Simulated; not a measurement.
FeNi3: single-point calculation

- system: FeNi3 (Pm-3m, 4 atoms in the cell)
- method: DFT PBE, scalar-relativistic, plane waves, PAW, spin-polarised

The structure derives from an entry of the Crystallography Open Database. Figures and captions count atoms from 1; the log counts them from 0 in places.

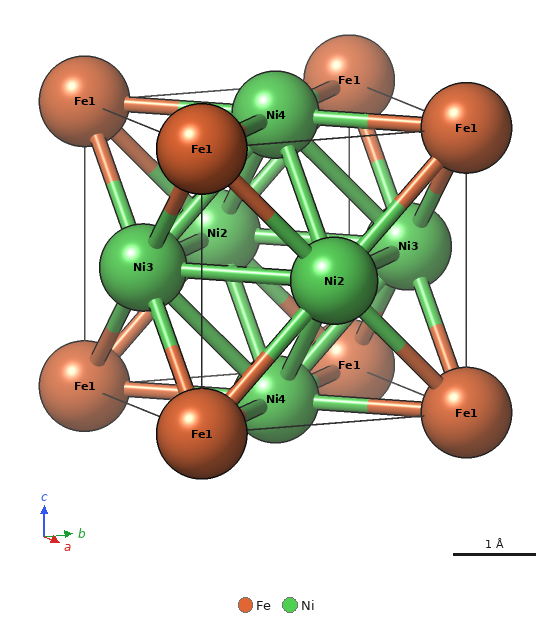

*The structure (ball-and-stick view of the cell of the calculation, seen slightly off an axis; atoms are numbered from 1 in the order of the input).*

The input
```yaml
crystal:
  lattice:
    - [3.545, 0.0, 0.0]
    - [0.0, 3.545, 0.0]
    - [0.0, 0.0, 3.545]
  atoms:
    - { symbol: Fe, position: [0.0, 0.0, 0.0], spin: 4.0 }
    - { symbol: Ni, position: [0.0, 0.5, 0.5], spin: 2.0 }
    - { symbol: Ni, position: [0.5, 0.0, 0.5], spin: 2.0 }
    - { symbol: Ni, position: [0.5, 0.5, 0.0], spin: 2.0 }
basis:
  ecutwfc: 420
kpoints:
  mp_grid: { grid: [6, 6, 6] }
hamiltonian:
  xc: pbe
scf:
  occupations: { method: gaussian, width: 0.1 }
  lower_state_search: "off"
output:
  forces: true
  stress: true
  eigenvalues: true
  populations: true
magnetization:
  spin_polarized: true
```

Run on 1 thread of an x86-64 CPU, shared host.

Command:
```bash
dft run input.yaml --threads 1 --pin off --max-ram 2560MiB --backend cpu --events-out ev --progress --plain --runs-dir out
```

The program's output
```
Engine: dft, x86_64-unknown-linux-gnu
Pseudopotentials: kind: paw
Pseudopotential: Fe, paw, valence charge 16, recommended cutoff 420 eV (normal), Fe.paw
Pseudopotential: Ni, paw, valence charge 18, recommended cutoff 420 eV (normal), Ni.paw
Functional definition: PBE
  parameter kappa = 0.804
  parameter beta = 0.06672455060314922
  exchange = pbe_x(kappa = kappa, mu = beta*pi^2/3)
  correlation = pbe_c(beta = beta)
Crystal: 4 atoms, lattice volume = 44.550 Å³
Basis set: ecut = 420 eV, 895 PW (Γ), exchange–correlation on 48×48×48 points (8 copies of the dense FFT grid, shifted against one another)
Bands: 48, of which v1, the nominal top of the filled ones, is band 35 counted from 1 (34 counted from 0)
Symmetry: 48 space group operations
Space group: Pm-3m (ITA 221), of the structure as read, at distance tolerance 3.5e-5 Å
Magnetic group: BNS 221.92 (UNI 1594), of the structure as read, at distance tolerance 3.5e-5 Å
k-points: 20 of 216
Non-local potential: Fe, projectors of the file, l = 0: 3, l = 1: 2, l = 2: 3, l = 3: 1
Non-local potential: Ni, projectors of the file, l = 0: 3, l = 1: 2, l = 2: 3, l = 3: 1
PAW form: soft (Blöchl's): semilocal exchange-correlation on the pseudo side does not see the compensation charge
PAW one-centre angular grid: Fe, 590 points (default); XC on 64 Gauss nodes
PAW one-centre angular grid: Ni, 590 points (default); XC on 64 Gauss nodes
Initial density: superposition of atomic densities (chi_scale 0.1, normalization cell)
Starting moments: Σ|m| = 10 μB on 4 of 4 sites
Initial wavefunctions: pseudopotential atomic-orbital guess
Functional: x = pbe(κ = 0.804, μ = 0.2195149727645171), c = pbe(β = 0.06672455060314922)
SCF iter   1: F=—  HF=-21999.416879 eV  |F-HF|=—  |Δ(HF+E_count)|=         —  Δρ=1.69e-1 (↑1.18e-1 ↓1.69e-1)  dr2=6.44e0  dr2_m=7.19e0  M=5.508 μB ∫|m|=5.952 μB  β_m=0.30  ethr=3.10e-3  ⟨swp⟩=6.2  Hψ=6400  notcnv=0  defer=9
preconditioner: auto → Kerker (q_TF=auto, 2.942 Å⁻¹)  [metal: Δε(μ)=0.026 eV  Ē_g=11.111 eV  σ=0.100 eV  W_gap=0.14  n_scr=18 (ndim 8)  ℏωp=34.3 eV  f_vac=0.000  D(μ)=2.70/eV (n_scr^D=26)]
spin=Collinear: Kerker preconditioning applied to the charge; magnetization (m = ρ↑ − ρ↓) channel mixes plain (no charge-response kernel on spin).
SCF iter   2: F=—  HF=-21999.426843 eV  |F-HF|=—  |Δ(HF+E_count)|=   9.96e-3  Δρ=1.17e-1 (↑1.17e-1 ↓1.04e-1)  dr2=3.09e0  dr2_m=4.11e0  M=5.671 μB ∫|m|=6.200 μB  β_m=0.30  ethr=3.10e-3  ⟨swp⟩=3.0  Hψ=3342  notcnv=0  defer=212
Mixer restart at iter 2: flushing history
spin-set hold released at iteration 2 (the charge has settled, or the pull on large starting moments outlasts its swing): the magnetisation degrees of freedom join the quasi-Newton model from the next iteration; the mixer history was flushed
SCF iter   3: F=—  HF=-21999.905684 eV  |F-HF|=—  |Δ(HF+E_count)|=   4.79e-1  Δρ=1.47e-1 (↑8.00e-2 ↓1.47e-1)  dr2=6.13e0  dr2_m=4.20e0  M=5.320 μB ∫|m|=5.848 μB  β_m=0.37  ethr=3.10e-3  ⟨swp⟩=2.9  Hψ=2872  notcnv=0  defer=203
SCF iter   4: F=—  HF=-22000.471775 eV  |F-HF|=—  |Δ(HF+E_count)|=   5.66e-1  Δρ=1.50e-1 (↑7.69e-2 ↓1.50e-1)  dr2=1.45e1  dr2_m=2.10e0  M=5.295 μB ∫|m|=5.818 μB  β_m=0.09  ethr=3.10e-3  ⟨swp⟩=3.0  Hψ=3376  notcnv=0  defer=215
SCF iter   5: F=—  HF=-21999.923700 eV  |F-HF|=—  |Δ(HF+E_count)|=   5.48e-1  Δρ=5.13e-2 (↑3.89e-2 ↓5.13e-2)  dr2=3.47e-1  dr2_m=7.74e-1  M=5.218 μB ∫|m|=5.759 μB  β_m=0.20  ethr=3.10e-3  ⟨swp⟩=2.8  Hψ=2919  notcnv=0  defer=215
SCF iter   6: F=—  HF=-22000.019467 eV  |F-HF|=—  |Δ(HF+E_count)|=   9.58e-2  Δρ=1.09e-2 (↑6.14e-3 ↓1.09e-2)  dr2=1.32e-2  dr2_m=2.83e-2  M=4.921 μB ∫|m|=5.481 μB  β_m=0.60  ethr=4.96e-4  ⟨swp⟩=2.0  Hψ=2457  notcnv=0  defer=214
SCF iter   7: F=—  HF=-22000.024599 eV  |F-HF|=—  |Δ(HF+E_count)|=   5.13e-3  Δρ=3.40e-3 (↑3.40e-3 ↓2.70e-3)  dr2=8.11e-3  dr2_m=1.18e-3  M=4.890 μB ∫|m|=5.423 μB  β_m=0.80  ethr=1.89e-5  ⟨swp⟩=1.7  Hψ=2146  notcnv=0  defer=214
SCF iter   8: F=—  HF=-22000.025983 eV  |F-HF|=—  |Δ(HF+E_count)|=   1.38e-3  Δρ=1.55e-3 (↑1.55e-3 ↓1.11e-3)  dr2=9.84e-4  dr2_m=2.85e-4  M=4.893 μB ∫|m|=5.406 μB  β_m=0.89  ethr=1.16e-5  ⟨swp⟩=1.4  Hψ=1768  notcnv=0  defer=214
SCF iter   9: F=—  HF=-22000.026351 eV  |F-HF|=—  |Δ(HF+E_count)|=   3.69e-4  Δρ=3.93e-3 (↑2.82e-4 ↓3.93e-3)  dr2=7.41e-3  dr2_m=1.56e-3  M=4.888 μB ∫|m|=5.395 μB  β_m=0.95  ethr=1.41e-6  ⟨swp⟩=2.1  Hψ=2443  notcnv=0  defer=214  recentre
SCF iter  10: F=—  HF=-22000.026051 eV  |F-HF|=—  |Δ(HF+E_count)|=   3.00e-4  Δρ=1.81e-3 (↑5.94e-4 ↓1.81e-3)  dr2=9.91e-4  dr2_m=5.00e-4  M=4.891 μB ∫|m|=5.399 μB  β_m=0.83  ethr=1.41e-6  ⟨swp⟩=1.7  Hψ=1902  notcnv=0  defer=214
SCF iter  11: F=—  HF=-22000.026048 eV  |F-HF|=—  |Δ(HF+E_count)|=   3.42e-6  Δρ=1.70e-3 (↑3.65e-4 ↓1.70e-3)  dr2=1.05e-3  dr2_m=3.98e-4  M=4.889 μB ∫|m|=5.395 μB  β_m=0.92  ethr=1.41e-6  ⟨swp⟩=1.3  Hψ=1867  notcnv=0  defer=214
SCF iter  12: F=—  HF=-22000.026032 eV  |F-HF|=—  |Δ(HF+E_count)|=   1.57e-5  Δρ=4.84e-4 (↑3.92e-4 ↓4.84e-4)  dr2=1.69e-4  dr2_m=2.79e-5  M=4.892 μB ∫|m|=5.400 μB  β_m=0.83  ethr=1.41e-6  ⟨swp⟩=1.4  Hψ=1782  notcnv=0  defer=214
SCF iter  13: F=—  HF=-22000.026052 eV  |F-HF|=—  |Δ(HF+E_count)|=   2.04e-5  Δρ=1.90e-4 (↑6.00e-5 ↓1.90e-4)  dr2=2.30e-5  dr2_m=1.95e-6  M=4.891 μB ∫|m|=5.399 μB  β_m=0.90  ethr=2.42e-7  ⟨swp⟩=1.1  Hψ=1764  notcnv=0  defer=214
SCF iter  14: F=—  HF=-22000.026045 eV  |F-HF|=—  |Δ(HF+E_count)|=   7.03e-6  Δρ=1.99e-5 (↑1.49e-5 ↓1.99e-5)  dr2=2.94e-7  dr2_m=8.76e-9  M=4.892 μB ∫|m|=5.399 μB  β_m=0.95  ethr=3.29e-8  ⟨swp⟩=1.0  Hψ=1697  notcnv=0  defer=214
SCF iter  15: F=—  HF=-22000.026045 eV  |F-HF|=—  |Δ(HF+E_count)|=   1.58e-8  Δρ=2.11e-5 (↑6.16e-6 ↓2.11e-5)  dr2=2.94e-7  dr2_m=2.44e-8  M=4.892 μB ∫|m|=5.399 μB  β_m=0.98  ethr=1.43e-10  ⟨swp⟩=9.2  Hψ=8456  notcnv=0
SCF iter  16: F=-22000.026045 eV  HF=-22000.026045 eV  |F-HF|=8.23e-9  |Δ(HF+E_count)|=   1.66e-8  Δρ=3.21e-6 (↑1.19e-6 ↓3.21e-6)  dr2=8.93e-9  dr2_m=4.88e-10  M=4.892 μB ∫|m|=5.399 μB  ethr=1.43e-10  ⟨swp⟩=2.9  Hψ=5423  notcnv=0
SCF 1 converged in 16 iterations: F = -22000.026045 eV  dr2 = 8.93e-9
  greatest PAW one-centre occupation: 1.002 electrons in one spin orbital (limit 2), on the Fe atom at site 0 (counted from 0), in its partial waves of l = 1
```

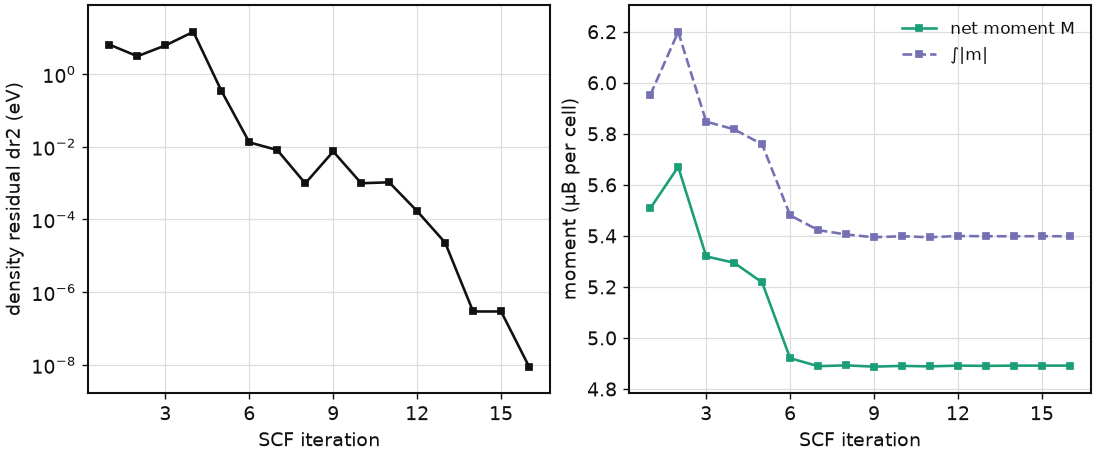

*Convergence of the self-consistent field: density residual dr2 and magnetic moment against the SCF iteration.*

The residual falls unevenly and jumps up by a factor of two or more 2 times on the way down. The net moment goes from 5.5 to 4.9 μB per cell.

```
SCF converged after 16 iterations
Magnetization: 4.8916 μB (37.4458 up, 32.5542 down)
Absolute magnetization: 5.4020 μB (∫|ρ↑−ρ↓|, with the PAW one-centre terms)
Spin contamination: 0.1018 ħ² per cell (⟨S²⟩ above its minimum at these occupations)
Per-site moments (μB) at R_I (Å): [(2.9220064677020625, 1.0340110849638533), (0.7099478419945491, 1.0340110849638533), (0.7099478419945492, 1.0340110849638533), (0.7099478419945487, 1.0340110849638533)]
Free energy (F): -22000.026045 eV
Harris-Foulkes:  -22000.026045 eV  (|F-HF|=8.23e-9)
Internal energy: -22000.012267 eV  (E = F + TS)
E sigma→0 (E₀):  -22000.019156 eV
Entropy (-TS):   -0.013778 eV (-3.445 meV/atom)
Fermi energy:    18.263965 eV
--- Per-component energies (eV) ---
  E_band       = -1082.470013
  E_kinetic    = 1194.024014
  E_local      = -12494.923124  (includes V_loc(G=0)·N_el)
  E_nonlocal   = 2126.074741
  E_hartree    = 5222.883831
  E_xc         = -371.888170
  E_vxc        = -479.299986  (∫ρ·V_xc dr)
  E_paw        = -6255.539334  (= ΣΔE_a)
  E_vpaw       = -1874.117582  (= ΣTr[D̂ρ^β])
  E_aug_tail   = 0.001720  (compensation charges beyond the density's cutoff)
  E_ewald      = -11420.645946
  E_smearing   = -0.013778  (= −TS)
  E_closure    = -0.000000  (closes the sum)
  Σ components = -22000.026045   (vs F -22000.026045, Δ=0.00e0)
--- Forces (eV/Å), atoms counted from 1 ---
  atom   1  Fe    -0.00000000     0.00000000    -0.00000000
  atom   2  Ni     0.00000000     0.00000000     0.00000000
  atom   3  Ni     0.00000000    -0.00000000     0.00000000
  atom   4  Ni     0.00000000     0.00000000     0.00000000
  max |Σ_I F_I| component: 2.17e-28 eV/Å
--- Stress (GPa, compression-positive) ---
       -0.016054       0.000000       0.000000
        0.000000      -0.016054      -0.000000
        0.000000       0.000000      -0.016054
  P = ⅓ Tr σ = -0.0161 GPa (-0.161 kbar)
--- Band table (eV; the first three rows and the last of 40) ---
  k-point 0 ↑: bands = ["-85.5293", "-85.4992", "-85.4992", "-70.8978", "-45.9607", "-45.9607", "-45.9607", "-45.8915", "-45.8915", "-45.8915", "-45.8195", "-45.8195", "-45.8195", "-36.9256", "-36.9256", "-36.9256", "9.0887", "12.9300", "12.9300", "13.5834", "13.6703", "13.6703", "13.6703", "15.5342", "15.5342", "15.5342", "16.5755", "16.5755", "17.4067", "17.4067", "17.4297", "17.5469", "17.5469", "17.5469", "17.5982", "17.5982", "17.5982", "20.4188", "20.4188", "20.4188", "27.0360", "27.0360", "27.4331", "32.3152", "32.3152", "32.3152", "32.8474", "32.8474"]
  k-point 1 ↑: bands = ["-85.5275", "-85.5010", "-85.4992", "-70.8977", "-45.9556", "-45.9556", "-45.9525", "-45.8930", "-45.8930", "-45.8919", "-45.8283", "-45.8231", "-45.8231", "-36.9269", "-36.9257", "-36.9257", "9.4463", "13.0262", "13.0950", "13.7145", "13.7780", "13.7950", "13.7950", "15.4068", "15.6297", "15.6297", "16.4426", "16.6152", "16.8877", "16.8877", "17.2478", "17.2814", "17.3704", "17.3968", "17.3968", "17.5469", "17.5985", "18.8906", "21.4042", "21.4042", "27.1257", "27.3625", "29.3195", "30.9071", "30.9071", "31.2632", "31.7972", "33.1487"]
  k-point 2 ↑: bands = ["-85.5229", "-85.5055", "-85.4992", "-70.8977", "-45.9433", "-45.9433", "-45.9309", "-45.8975", "-45.8975", "-45.8925", "-45.8510", "-45.8306", "-45.8306", "-36.9297", "-36.9261", "-36.9261", "10.4671", "12.9510", "13.4752", "14.0683", "14.0868", "14.1660", "14.1660", "15.0770", "15.7134", "15.7134", "16.0327", "16.0327", "16.0713", "16.7053", "16.7209", "16.9539", "16.9555", "16.9558", "16.9558", "17.2625", "17.5471", "17.5991", "23.3584", "23.3584", "27.4325", "27.6218", "28.2736", "28.2736", "29.5897", "30.1543", "33.3855", "34.6745"]
  k-point 19 ↓: bands = ["-84.5841", "-84.5841", "-84.5841", "-67.5111", "-45.0932", "-45.0625", "-45.0625", "-45.0625", "-44.9419", "-44.9419", "-44.9419", "-44.9151", "-44.9151", "-33.6205", "-33.6205", "-33.6205", "13.7786", "13.7786", "13.7786", "13.8971", "16.4101", "16.4101", "16.4101", "16.5747", "16.5747", "16.5747", "16.8674", "16.8674", "17.6672", "17.7047", "17.7047", "17.7047", "18.3533", "18.3533", "18.3533", "19.0884", "19.0884", "19.0884", "19.4321", "19.4321", "24.4765", "24.4765", "24.4765", "24.9462", "39.2958", "39.2958", "39.2958", "39.5296"]
--- Löwdin populations: 4 sites ---
  site symbol       q [e]    m [muB]
     0     Fe     15.7003     2.9621
     1     Ni     17.7962     0.7040
     2     Ni     17.7962     0.7040
     3     Ni     17.7962     0.7040
  spilling = 0.013015 (of n_electrons = 70.000000)
```

File populations.tsv
```
# site	symbol	l	j	q_up	q_dn
# orbitals = lowdin
# n_electrons = 70.000000
# spilling = 0.013015
0	Fe	0_3S	-	0.994097	0.994752
0	Fe	0_4S	-	0.490807	0.495891
0	Fe	1_3P	-	2.998773	2.998530
0	Fe	2_3D	-	4.847512	1.879945
1	Ni	0_3S	-	0.997901	0.997924
1	Ni	0_4S	-	0.471321	0.490347
1	Ni	1_3P	-	2.999147	2.998983
1	Ni	2_3D	-	4.781748	4.058846
2	Ni	0_3S	-	0.997901	0.997924
2	Ni	0_4S	-	0.471321	0.490347
2	Ni	1_3P	-	2.999147	2.998983
2	Ni	2_3D	-	4.781748	4.058846
3	Ni	0_3S	-	0.997901	0.997924
3	Ni	0_4S	-	0.471321	0.490347
3	Ni	1_3P	-	2.999147	2.998983
3	Ni	2_3D	-	4.781748	4.058846
```

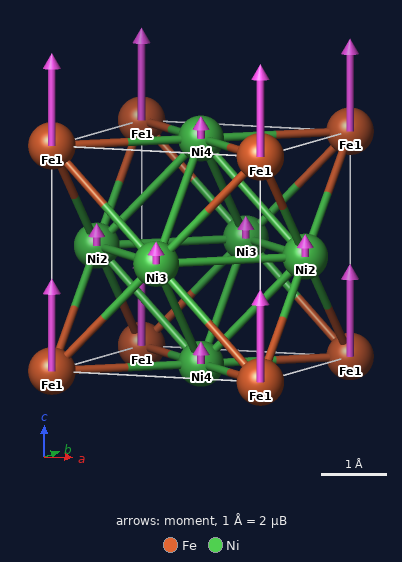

*Magnetic moments of the sites as pink arrows (ball-and-stick view of the cell of the calculation, seen slightly off an axis; atoms are numbered from 1 in the order of the input); small moments hardly show. The run is collinear, so the axis drawn is arbitrary.*

Site moments: Fe1 (2.92 μB); all 3 Ni atoms (0.71 μB). They are counted near the atoms and needn't add up to the moment of the cell.

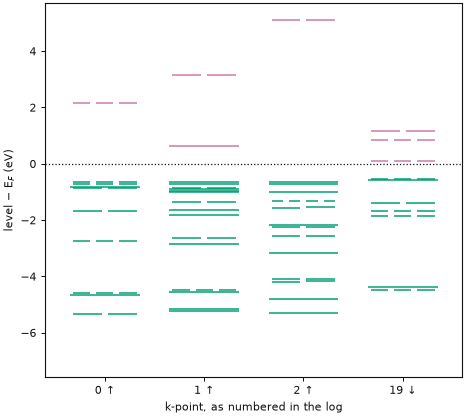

*Kohn–Sham levels near the Fermi level (dotted) at the few k-points that the log prints; levels within 0.02 eV of each other stand side by side.*

The system is metallic on the full mesh.

Summary

| quantity | value |
| --- | --- |
| outcome | converged |
| space group (tolerance 0.01 Å) | Pm-3m (221) |
| electrons treated | 70 |
| free energy | −22000.0260 eV |
| Fermi energy | 18.264 eV |
| gap on the k-point mesh | none (metallic) |
| net moment of the cell | 4.89 μB |
| integrated absolute moment | 5.40 μB |
| pressure | −0.02 GPa |
| largest force (length of the vector) | under 0.001 eV/Å |
| wall time | 14 s |
| peak memory | 0.39 GiB |
